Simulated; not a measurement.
Geometry relaxation, with input and output: HF

HF, computed with RKS PBE0-D4/def2-TZVP.

Figures and captions count atoms from 1; the log counts them from 0 in places.

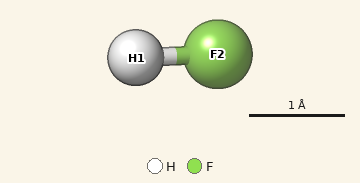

**Figure 1.** The starting structure (ball-and-stick view, seen at a tilt; atoms are numbered from 1 in the order of the input). Bond lengths as drawn: F–H 0.93 Å.

### The input
```yaml
crystal:
  periodic: [false, false, false]
  atoms:
    - {symbol: H, position_ang: [0.708151, 0.381711, -1.348078]}
    - {symbol: F, position_ang: [0.132324, 1.061925, -1.094123]}
basis:
  gaussian: {orbitals: def2-TZVP}
hamiltonian: {xc: pbe0, dispersion: d4}
relax: {f_tol: 0.005, max_steps: 200}
```

Run on 2 threads of Arm Neoverse V2, 23 GiB of memory available, shared host.

Launched with:
```bash
dft run in.yaml --threads 2 --pin off --events-out ev --progress --plain --max-ram 4352MiB
```

### The program's output
```
Functional definition: PBE0
  name "PBE0"
  cite "Adamo & Barone, J. Chem. Phys. 110, 6158 (1999) doi:10.1063/1.478522"
  cite "Perdew, Burke & Ernzerhof, Phys. Rev. Lett. 77, 3865 (1996) doi:10.1103/PhysRevLett.77.3865"
  parent pbe
  parameter a = 0.25
  parameter kappa = 0.804
  parameter beta = 0.06672455060314922
  exchange = (1 - a)*pbe_x(kappa = kappa, mu = beta*pi^2/3) + a*exact_x
  correlation = pbe_c(beta = beta)
200 factors; their error is unknown
mean field evaluation 1: about -2730.4207 eV, gradient 3.2e1 eV
mean field evaluation 2: about -2729.1422 eV, gradient 4.6e1 eV
mean field evaluation 4: about -2731.7877 eV, gradient 1.3e-1 eV
mean field evaluation 8: about -2731.8004 eV, gradient 1.2e-2 eV
mean field -2731.80038067 eV, -100.3918123090 hartree, gradient 6.9e-6 eV, S^2 0.000000; 0 other end points of the search recorded, 0 dependent functions left out
the calculation of the forces begins
reference -2731.80038921 eV, -100.3918126227 hartree; 5, 5 occupied and 32, 32 virtual orbitals, 200 factors
relax step   1: F+E_penalty+E_count = -2731.80189615 eV  Δ(F+E_penalty+E_count) = +0.000e0 eV  max|allowed force component| = 2.889e-1 eV/Å  Δτ_max = 0.0000 Å  (21 SCF iters, accepted)
these checks for a lower state are left out or cut short: starts, cluster_reference, orbital_swaps, neighbouring_geometries, increment
200 factors; their error is unknown
mean field evaluation 16: about -2731.7890 eV, gradient 3.3e-4 eV
mean field -2731.80164451 eV, -100.3918587542 hartree, gradient 2.5e-5 eV, S^2 0.000000; 0 other end points of the search recorded, 0 dependent functions left out
the calculation of the forces begins
reference -2731.80165297 eV, -100.3918590650 hartree; 5, 5 occupied and 32, 32 virtual orbitals, 200 factors
relax step   2: F+E_penalty+E_count = -2731.80315825 eV  Δ(F+E_penalty+E_count) = -1.262e-3 eV  max|allowed force component| = 5.979e-2 eV/Å  Δτ_max = 0.0026 Å  (25 SCF iters, accepted)
these checks for a lower state are left out or cut short: starts, cluster_reference, orbital_swaps, neighbouring_geometries, increment
200 factors; their error is unknown
mean field -2731.80169996 eV, -100.3918607918 hartree, gradient 2.5e-5 eV, S^2 0.000000; 0 other end points of the search recorded, 0 dependent functions left out
the calculation of the forces begins
reference -2731.80170840 eV, -100.3918611018 hartree; 5, 5 occupied and 32, 32 virtual orbitals, 200 factors
relax step   3: F+E_penalty+E_count = -2731.80321324 eV  Δ(F+E_penalty+E_count) = -5.500e-5 eV  max|allowed force component| = 1.035e-3 eV/Å  Δτ_max = 0.0007 Å  (25 SCF iters, accepted)
200 factors; their error is unknown
mean field evaluation 32: about -2731.7890 eV, gradient 2.0e-5 eV
```

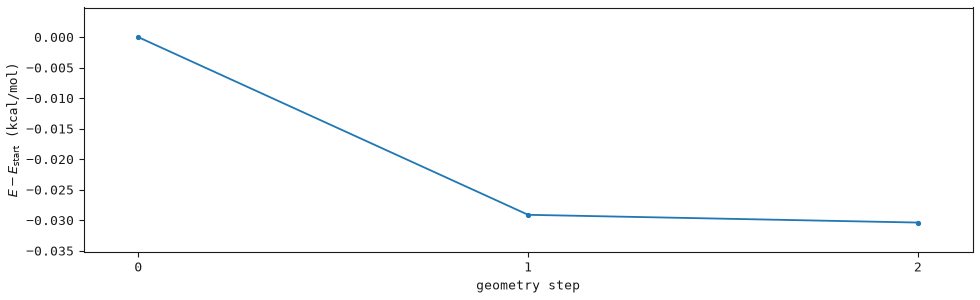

**Figure 2.** Progress of the relaxation, step by step (the first geometry is step 0 here and step 1 in the log). The energy falls by 0.03 kcal/mol in 2 geometry steps. Largest force component: 0.29 eV/Å at the start, 0.001 eV/Å at the end. No atom moves by more than 0.005 Å after the best rigid fit. Distances before and after: H1–F2 0.927 → 0.920 Å. (Atoms are counted from 1 in the order of the input.)

```
mean field -2731.80169996 eV, -100.3918607918 hartree, gradient 2.5e-5 eV, S^2 0.000000; 1 other end points of the search recorded, 0 dependent functions left out
the calculation of the forces begins
reference -2731.80170840 eV, -100.3918611018 hartree; 5, 5 occupied and 32, 32 virtual orbitals, 200 factors
Total energy: -2731.80322168 eV, -100.3919167141 hartree
Atom 0 at     0.706081     0.384157    -1.347165 Å, force     0.000877    -0.001035    -0.000387 eV/Å
Atom 1 at     0.134394     1.059479    -1.095036 Å, force    -0.000877     0.001035     0.000387 eV/Å
Dipole moment:     0.249059    -0.294208    -0.109841 e Å
```

### Trajectory as extended XYZ (Å, eV, eV/Å), 3 frames, from step=1 to step=3
```
2
Properties=species:S:1:pos:R:3:forces:R:3 step=1 energy=-2731.80190
H     0.7082    0.3817   -1.3481   -0.2445   0.2889   0.1078
F     0.1323    1.0619   -1.0941    0.2445  -0.2889  -0.1078
2
Properties=species:S:1:pos:R:3:forces:R:3 step=2 energy=-2731.80316
H     0.7065    0.3837   -1.3474   -0.0506   0.0598   0.0223
F     0.1340    1.0600   -1.0948    0.0506  -0.0598  -0.0223
2
Properties=species:S:1:pos:R:3:forces:R:3 step=3 energy=-2731.80321
H     0.7061    0.3842   -1.3472    0.0009  -0.0010  -0.0004
F     0.1344    1.0595   -1.0950   -0.0009   0.0010   0.0004
```

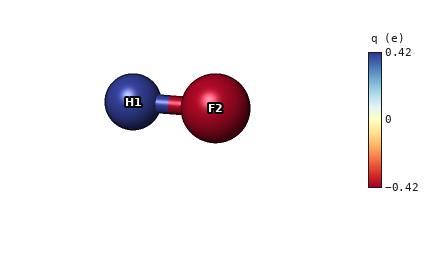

**Figure 3.** Mulliken charges, as the colour of each atom (ball-and-stick view, seen at a tilt; atoms are numbered from 1 in the order of the input). By element: H +0.40 and F −0.40 e.

### Results in brief

```tsv
quantity	value
outcome	converged
total energy	−2731.8032 eV
mean-field energy	−2731.8017 eV
dispersion energy	−0.0015 eV
SCF solution under orbital rotations	stable
largest force (length of the vector) at the end	0.001 eV/Å
dipole moment	1.93 D
peak memory	0.35 GiB
```

The PBE0-D4/def2-TZVP relaxation behind this (2 atoms in its input) took 0.5 s of wall time on 2 threads of Arm Neoverse V2. The machine was shared with other jobs. The program was a development build.
